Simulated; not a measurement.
## Magnetic state of TbS from several starts

Wanted: the moments of TbS and the energy of each order that was tried.

Program: an electronic-structure code. Level of theory: r²SCAN with U = 2.4 eV on Tb f; plane-wave spin-polarised DFT, collinear, default PAW files, self-consistent single point. Results are calculated unless marked as measured.

In doubt: a part-filled 4f shell, where there is one, can sit in one of many states, so energies may not be the lowest and differences between runs may mislead.

**1. The starting structure**

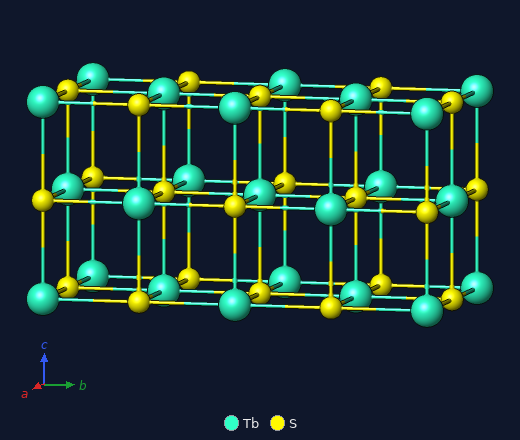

The cell as given, slightly off an axis (terbium teal, sulfur yellow). 1×2×1 cells are drawn. This picture shows the conventional cell, with its axes. Some periodic images of atoms are drawn too.

Coordinates:

```cif
data_structure
_symmetry_space_group_name_H-M 'Fm-3m'
_symmetry_Int_Tables_number 225
_cell_length_a 5.5160
_cell_length_b 5.5160
_cell_length_c 5.5160
_cell_angle_alpha 90.000
_cell_angle_beta 90.000
_cell_angle_gamma 90.000
_cell_volume 167.83
loop_
_atom_site_label
_atom_site_type_symbol
_atom_site_symmetry_multiplicity
_atom_site_Wyckoff_symbol
_atom_site_fract_x
_atom_site_fract_y
_atom_site_fract_z
_atom_site_occupancy
Tb1 Tb 4 a 0.00000 0.00000 0.00000 1
S1 S 4 b 0.50000 0.00000 0.00000 1
```

**2. Order 1, typed as ferro +**

The first start has every moment pointing the same way.

Contents of input.yaml:

```yaml
crystal:
  lattice:
    - [0.0, 2.758, 2.758]
    - [2.758, 0.0, 2.758]
    - [2.758, 2.758, 0.0]
  atoms:
    - { symbol: Tb, position: [0.0, 0.0, 0.0], spin: 6.0 }
    - { symbol: S, position: [0.5, 0.5, 0.5] }
magnetization:
  spin_polarized: true
kpoints:
  mp_grid: { grid: [10, 10, 10] }
hamiltonian:
  xc: r2scan
  hubbard: { sites: [{ species: Tb, l: f, u_eff: 2.4 }] }
scf:
  occupations: { method: fermi_dirac, width: 0.05 }
  lower_state_search: "off"
checkpoint:
  write: ground.run
  compress: false
  write_wavefunctions: false
  write_every: 100000
```

The run is started by

```sh
$ dft run input.yaml --threads 2 --pin off --max-ram 5120MiB --backend cpu --events-out ev --progress --plain --runs-dir out
```

Numbers of over 12 decimals in the logs are rounded to 6 here.

The log of the run:

```text
Tb: projections on atomic orbitals take those of the free atom [Kr 4d10] 4f9 5s2 5p6 5d0 6s2, of charge +0.00 (hamiltonian.pseudopotentials.projection_atoms); the dataset's partial waves leave at most 4.5e-4 of an orbital's norm unspanned inside its sphere
S: projections on atomic orbitals take those of the free atom [Ne] 3s2 3p4, of charge +0.00 (hamiltonian.pseudopotentials.projection_atoms); the dataset's partial waves leave at most 1.6e-7 of an orbital's norm unspanned inside its sphere
Engine: dft, aarch64-unknown-linux-gnu
Pseudopotentials: kind: paw
Pseudopotential: Tb, paw, valence charge 19, recommended cutoff 500 eV (meta_gga), Tb.paw
Pseudopotential: S, paw, valence charge 6, recommended cutoff 500 eV (meta_gga), S.paw
Functional definition: r2SCAN
  parameter k0 = 0.174
  parameter k1 = 0.065
  parameter a1 = 4.9479
  exchange = r2scan_x(k0 = k0, k1 = k1, a1 = a1)
  correlation = r2scan_c
Crystal: 2 atoms, lattice volume = 41.958 Å³
Basis set: ecut = 500 eV, 1067 PW (Γ), exchange–correlation on 120×120×120 points (64 copies of the dense FFT grid, shifted against one another)
Bands: 20, of which v1, the nominal top of the filled ones, is band 13 counted from 1 (12 counted from 0)
Symmetry: 48 space group operations
Space group: Fm-3m (ITA 225), of the structure as read, at distance tolerance 3.5e-5 Å
Magnetic group: BNS 225.116 (UNI 1618), of the structure as read, at distance tolerance 3.5e-5 Å
k-points: 47 of 1000
Non-local potential: Tb, projectors of the file, l = 0: 3, l = 1: 2, l = 2: 2, l = 3: 3
Non-local potential: S, projectors of the file, l = 0: 2, l = 1: 2, l = 2: 2
PAW form: soft (Blöchl's): semilocal exchange-correlation on the pseudo side does not see the compensation charge
PAW frozen core: Tb, regenerated for the run's functional (the file was generated under x = pbe(κ = 0.804, μ = 0.219515), c = pbe(β = 0.066725))
PAW frozen core: S, regenerated for the run's functional (the file was generated under x = pbe(κ = 0.804, μ = 0.219515), c = pbe(β = 0.066725))
PAW one-centre angular grid: Tb, 2702 points (default); XC on 160 Gauss nodes
PAW one-centre angular grid: S, 302 points (default); XC on 160 Gauss nodes
Initial density: superposition of atomic densities (chi_scale 0.1, normalization cell)
Starting moments: Σ|m| = 6 μB on 1 of 2 sites
Initial wavefunctions: pseudopotential atomic-orbital guess
Functional: x = r2scan, c = r2scan; τ floored in thin density (d = 2e-4 eV/Å³)
SCF iter   1: F=-10852.432926 eV  HF=-10863.822313 eV  |F-HF|=1.14e1  |Δ(HF+E_count)|=         —  Δρ=3.74e-1 (↑1.71e-1 ↓3.74e-1)  dr2=1.54e1  dr2_τ=1.64e-1  dr2_m=2.83e1  M=7.293 μB ∫|m|=7.363 μB  β_m=1.00  ethr=3.10e-3  ⟨swp⟩=6.1  Hψ=22728  notcnv=0  defer=5
automatic band count: the SCF goes on with 24 bands, as 20 were too few: the levels above may hold too much charge
preconditioner: auto → Kerker (q_TF=auto, 2.503 Å⁻¹)  [metal: Δε(μ)=0.048 eV  Ē_g=14.914 eV  σ=0.050 eV  W_gap=0.23  n_scr=14 (ndim 8)  ℏωp=27.5 eV  f_vac=0.000  D(μ)=1.50/eV (n_scr^D=14)]
spin=Collinear: Kerker preconditioning applied to the charge; magnetization (m = ρ↑ − ρ↓) channel mixes plain (no charge-response kernel on spin).
SCF iter   2: F=-10855.939174 eV  HF=-10854.490705 eV  |F-HF|=1.45e0  |Δ(HF+E_count)|=    9.33e0  Δρ=1.66e-1 (↑4.43e-2 ↓1.66e-1)  dr2=5.97e0  dr2_τ=4.75e-2  dr2_m=3.73e0  M=5.148 μB ∫|m|=5.334 μB  β_m=0.30  ethr=3.10e-3  ⟨swp⟩=3.6  Hψ=7717  notcnv=0  defer=217  κ⁻¹=1.0e0(r=1)
SCF iter   3: F=-10863.715630 eV  HF=-10859.992007 eV  |F-HF|=3.72e0  |Δ(HF+E_count)|=    5.50e0  Δρ=5.92e-2 (↑2.29e-2 ↓5.92e-2)  dr2=2.61e0  dr2_τ=5.96e-2  dr2_m=1.59e-1  M=6.424 μB ∫|m|=6.567 μB  β_m=1.00  ethr=3.10e-3  ⟨swp⟩=4.0  Hψ=5831  notcnv=0  defer=362  κ⁻¹=9.0e-4(r=2)
SCF iter   4: F=-10865.548272 eV  HF=-10862.175399 eV  |F-HF|=3.37e0  |Δ(HF+E_count)|=    2.18e0  Δρ=6.04e-2 (↑2.35e-2 ↓6.04e-2)  dr2=4.35e-1  dr2_τ=1.10e-2  dr2_m=6.51e-1  M=5.734 μB ∫|m|=5.892 μB  β_m=0.30  ethr=3.10e-3  ⟨swp⟩=3.2  Hψ=5399  notcnv=0  defer=271  κ⁻¹=8.4e-5(r=3)
SCF iter   5: F=-10866.652140 eV  HF=-10864.267995 eV  |F-HF|=2.38e0  |Δ(HF+E_count)|=    2.09e0  Δρ=4.19e-2 (↑1.47e-2 ↓4.19e-2)  dr2=2.19e-1  dr2_τ=8.54e-3  dr2_m=2.97e-1  M=5.785 μB ∫|m|=5.931 μB  β_m=1.00  ethr=1.74e-3  ⟨swp⟩=2.4  Hψ=5299  notcnv=0  defer=303  κ⁻¹=2.0e-5(r=4)
SCF iter   6: F=-10866.944206 eV  HF=-10866.190283 eV  |F-HF|=7.54e-1  |Δ(HF+E_count)|=    1.92e0  Δρ=1.77e-2 (↑1.77e-2 ↓9.93e-3)  dr2=1.40e-1  dr2_τ=2.41e-3  dr2_m=1.82e-2  M=5.781 μB ∫|m|=5.925 μB  β_m=1.00  ethr=8.75e-4  ⟨swp⟩=2.2  Hψ=4351  notcnv=0  defer=303  κ⁻¹=1.6e-6(r=5)
SCF iter   7: F=-10867.021134 eV  HF=-10866.614354 eV  |F-HF|=4.07e-1  |Δ(HF+E_count)|=   4.24e-1  Δρ=1.91e-2 (↑1.16e-2 ↓1.91e-2)  dr2=8.39e-2  dr2_τ=1.12e-3  dr2_m=3.94e-2  M=5.935 μB ∫|m|=6.044 μB  β_m=1.00  ethr=5.60e-4  ⟨swp⟩=2.5  Hψ=5032  notcnv=0  defer=300  κ⁻¹=6.1e-7(r=6)
SCF iter   8: F=-10866.774199 eV  HF=-10866.977699 eV  |F-HF|=2.04e-1  |Δ(HF+E_count)|=   3.63e-1  Δρ=3.13e-2 (↑3.02e-2 ↓3.13e-2)  dr2=5.77e-1  dr2_τ=4.06e-3  dr2_m=8.76e-3  M=6.024 μB ∫|m|=6.110 μB  β_m=1.00  ethr=3.36e-4  ⟨swp⟩=3.1  Hψ=4974  notcnv=0  defer=300  κ⁻¹=2.1e-8(r=7)
SCF iter   9: F=-10867.054059 eV  HF=-10866.929622 eV  |F-HF|=1.24e-1  |Δ(HF+E_count)|=   4.81e-2  Δρ=1.24e-2 (↑2.35e-3 ↓1.24e-2)  dr2=5.59e-2  dr2_τ=1.84e-3  dr2_m=1.43e-2  M=5.910 μB ∫|m|=6.014 μB  β_m=0.30  ethr=3.36e-4  ⟨swp⟩=3.4  Hψ=5686  notcnv=0  defer=299  κ⁻¹=2.0e-8(r=8)
SCF iter  10: F=-10867.034162 eV  HF=-10867.016038 eV  |F-HF|=1.81e-2  |Δ(HF+E_count)|=   8.64e-2  Δρ=1.18e-2 (↑3.75e-3 ↓1.18e-2)  dr2=6.80e-2  dr2_τ=3.54e-4  dr2_m=7.87e-3  M=5.892 μB ∫|m|=5.995 μB  β_m=0.30  ethr=2.23e-4  ⟨swp⟩=2.2  Hψ=4805  notcnv=0  defer=305  κ⁻¹=2.1e-7(r=8)
[...]
spin-set hold released at iteration 11 (site moments contracting): the magnetisation degrees of freedom join the quasi-Newton model from the next iteration; the mixer history was flushed
[...]
SCF iter  13: F=-10867.094923 eV  HF=-10867.080628 eV  |F-HF|=1.43e-2  |Δ(HF+E_count)|=   1.46e-3  Δρ=2.35e-3 (↑2.23e-3 ↓2.35e-3)  dr2=2.07e-3  dr2_τ=6.59e-5  dr2_m=3.25e-5  M=5.994 μB ∫|m|=6.075 μB  β_m=1.20  ethr=1.50e-5  ⟨swp⟩=2.0  Hψ=4454  notcnv=0  defer=301  κ⁻¹=5.8e-2(r=2)
SCF iter  14: F=-10867.096384 eV  HF=-10867.090926 eV  |F-HF|=5.46e-3  |Δ(HF+E_count)|=   1.03e-2  Δρ=1.34e-3 (↑1.33e-3 ↓1.34e-3)  dr2=8.47e-4  dr2_τ=1.97e-5  dr2_m=1.92e-5  M=6.008 μB ∫|m|=6.087 μB  β_m=1.20  ethr=8.26e-6  ⟨swp⟩=2.0  Hψ=3749  notcnv=0  defer=301  κ⁻¹=1.2e-2(r=3)
SCF iter  15: F=-10867.097074 eV  HF=-10867.097170 eV  |F-HF|=9.67e-5  |Δ(HF+E_count)|=   6.24e-3  Δρ=7.08e-4 (↑3.22e-4 ↓7.08e-4)  dr2=3.30e-4  dr2_τ=4.25e-7  dr2_m=1.86e-5  M=6.027 μB ∫|m|=6.102 μB  β_m=1.20  ethr=3.39e-6  ⟨swp⟩=2.0  Hψ=3828  notcnv=0  defer=301  κ⁻¹=8.6e-4(r=4)
SCF iter  16: F=-10867.097081 eV  HF=-10867.097214 eV  |F-HF|=1.34e-4  |Δ(HF+E_count)|=   4.40e-5  Δρ=6.68e-4 (↑1.85e-4 ↓6.68e-4)  dr2=2.30e-4  dr2_τ=2.40e-7  dr2_m=2.75e-5  M=6.028 μB ∫|m|=6.103 μB  β_m=1.20  ethr=1.32e-6  ⟨swp⟩=1.0  Hψ=2869  notcnv=0  defer=302  κ⁻¹=6.0e-5(r=5)
SCF iter  17: F=-10867.097136 eV  HF=-10867.097168 eV  |F-HF|=3.16e-5  |Δ(HF+E_count)|=   4.65e-5  Δρ=2.70e-4 (↑7.71e-5 ↓2.70e-4)  dr2=4.41e-5  dr2_τ=7.26e-8  dr2_m=5.39e-6  M=6.028 μB ∫|m|=6.103 μB  β_m=1.20  ethr=9.20e-7  ⟨swp⟩=1.6  Hψ=2679  notcnv=0  defer=302  κ⁻¹=1.8e-5(r=6)
SCF iter  18: F=-10867.097161 eV  HF=-10867.097155 eV  |F-HF|=5.93e-6  |Δ(HF+E_count)|=   1.32e-5  Δρ=5.66e-5 (↑5.55e-5 ↓5.66e-5)  dr2=2.53e-6  dr2_τ=3.24e-8  dr2_m=8.77e-9  M=6.027 μB ∫|m|=6.102 μB  β_m=1.20  ethr=1.76e-7  ⟨swp⟩=2.4  Hψ=3097  notcnv=0  defer=302  κ⁻¹=7.0e-6(r=7)
SCF iter  19: F=-10867.097159 eV  HF=-10867.097164 eV  |F-HF|=4.76e-6  |Δ(HF+E_count)|=   9.32e-6  Δρ=1.63e-4 (↑3.18e-5 ↓1.63e-4)  dr2=9.42e-6  dr2_τ=3.42e-8  dr2_m=2.30e-6  M=6.026 μB ∫|m|=6.102 μB  β_m=1.20  ethr=1.01e-8  ⟨swp⟩=2.2  Hψ=3198  notcnv=0  defer=302  κ⁻¹=1.0e-6(r=8)
SCF iter  20: F=-10867.097162 eV  HF=-10867.097164 eV  |F-HF|=2.48e-6  |Δ(HF+E_count)|=   3.28e-7  Δρ=8.66e-5 (↑2.32e-5 ↓8.66e-5)  dr2=4.07e-6  dr2_τ=4.61e-9  dr2_m=4.56e-7  M=6.026 μB ∫|m|=6.101 μB  β_m=1.20  ethr=1.01e-8  ⟨swp⟩=2.0  Hψ=2620  notcnv=0  defer=302  κ⁻¹=6.4e-6(r=8)
SCF iter  21: F=-10867.097163 eV  HF=-10867.097164 eV  |F-HF|=3.63e-7  |Δ(HF+E_count)|=   8.65e-7  Δρ=2.27e-5 (↑1.46e-5 ↓2.27e-5)  dr2=5.73e-7  dr2_τ=2.10e-9  dr2_m=1.13e-8  M=6.026 μB ∫|m|=6.101 μB  β_m=1.20  ethr=1.01e-8  ⟨swp⟩=2.2  Hψ=2916  notcnv=0  defer=302  κ⁻¹=4.4e-6(r=8)
SCF iter  22: F=-10867.097163 eV  HF=-10867.097163 eV  |F-HF|=5.42e-10  |Δ(HF+E_count)|=   1.80e-7  Δρ=3.11e-6 (↑2.64e-6 ↓3.11e-6)  dr2=1.67e-8  dr2_τ=1.02e-10  dr2_m=2.13e-10  M=6.026 μB ∫|m|=6.102 μB  ethr=4.00e-10  ⟨swp⟩=1.4  Hψ=5822  notcnv=0
SCF 1 converged in 22 iterations: F = -10867.097163 eV  dr2 = 1.67e-8
  greatest PAW one-centre occupation: 0.995 electrons in one spin orbital (limit 2), on the Tb atom at site 0 (counted from 0), in its partial waves of l = 0
this state was not tested for a lower state beside it, because the mixer in use, unlike msr1, does not test its closes by its own steps (another_mixer; see scf.mixing.algorithm and scf.lower_state_search)
SCF converged after 22 iterations
Magnetization: 6.0264 μB (15.5132 up, 9.4868 down)
Absolute magnetization: 6.1016 μB (∫|ρ↑−ρ↓|, with the PAW one-centre terms)
Spin contamination: 0.0331 ħ² per cell (⟨S²⟩ above its minimum at these occupations)
Per-site moments (μB) at R_I (Å): [(5.973633, 1.137675), (-0.035561, 1.137675)]
Free energy (F): -10867.097163 eV
Harris-Foulkes:  -10867.097163 eV  (|F-HF|=5.42e-10)
Internal energy: -10867.087543 eV  (E = F + TS)
E sigma→0 (E₀):  -10867.092353 eV
Entropy (-TS):   -0.009620 eV (-4.810 meV/atom)
Fermi energy:    14.499251 eV
--- Per-component energies (eV) ---
  E_band       = 1.513788
  E_kinetic    = 467.047950
  E_local      = -2849.093660  (includes V_loc(G=0)·N_el)
  E_nonlocal   = 681.692315
  E_hartree    = 1150.614583
  E_xc         = -276.311444
  E_vxc        = -326.063950  (∫ρ·V_xc dr)
  E_hubbard    = 0.175064  (on-site DFT+U / exact-exchange correction)
  E_vhub       = -9.344550  (the Hubbard potential's part of the band-sum identity)
  E_paw        = -7341.392954  (= ΣΔE_a)
  E_vpaw       = -281.001825  (= ΣTr[D̂ρ^β])
  E_aug_tail   = -0.000001  (compensation charges beyond the density's cutoff)
  E_vtau       = 17.055898  (kinetic-family band-sum trace: ∫τ·v_τ [+ j·A + Jᵃ·Aᵃ] dr)
  E_ewald      = -2700.128456
  E_core_change = 0.309059  (= ΣΔE_core)
  E_smearing   = -0.009620  (= −TS)
  E_closure    = -0.000000  (closes the sum)
  Σ components = -10867.097163   (vs F -10867.097163, Δ=0.00e0)
Occupation matrices written to <dir>
```

It took 15 s on 2 threads of Arm Neoverse V1, shared host; peak memory 0.47 GiB; 29 s of CPU time.

Reading the cycles: dr2 is the Hartree energy of the density residual (eV), the measure of convergence; HF is the Harris–Foulkes estimate of the energy, which meets the free energy F at convergence.

Site moment by atom:

| atom | site moment (μB) |
| --- | --- |
| Tb1 | 5.97 |
| S2 | -0.04 |

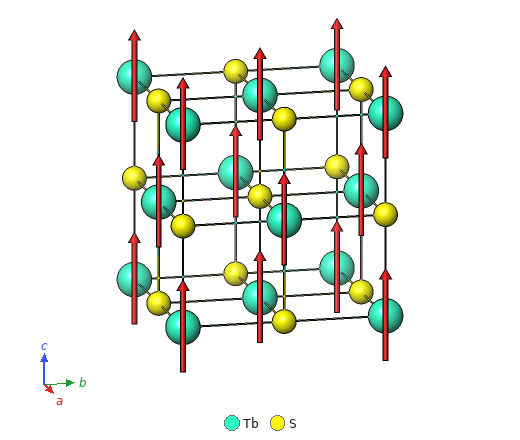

Site moment as arrows, the longest 5.97 μB. Up and down stand for the sign. Arrows give size and sign along the axis of quantisation, drawn up and down the page. Some periodic images of atoms are drawn too.

The run ends ferromagnetic, with moments up to 5.97 μB.

(Part 1 of 2 ends here.)

[Logs and program files are shortened in this print: banners, set-up blocks, solver, clock and traceback lines can be left out without a mark of their own.]

[Logs are printed without paths, hosts, clocks, repeated set-up lines and the standing remarks that a program may print on its own settings, such as how far it seeks lower states.]

[Hosts, paths, dates, database ids (printed as entryN), source tags and the programs' standing remarks are cut or masked in the printed files.]

[Where a cell is said to come from a database of computed structures, the database is the Materials Project.]
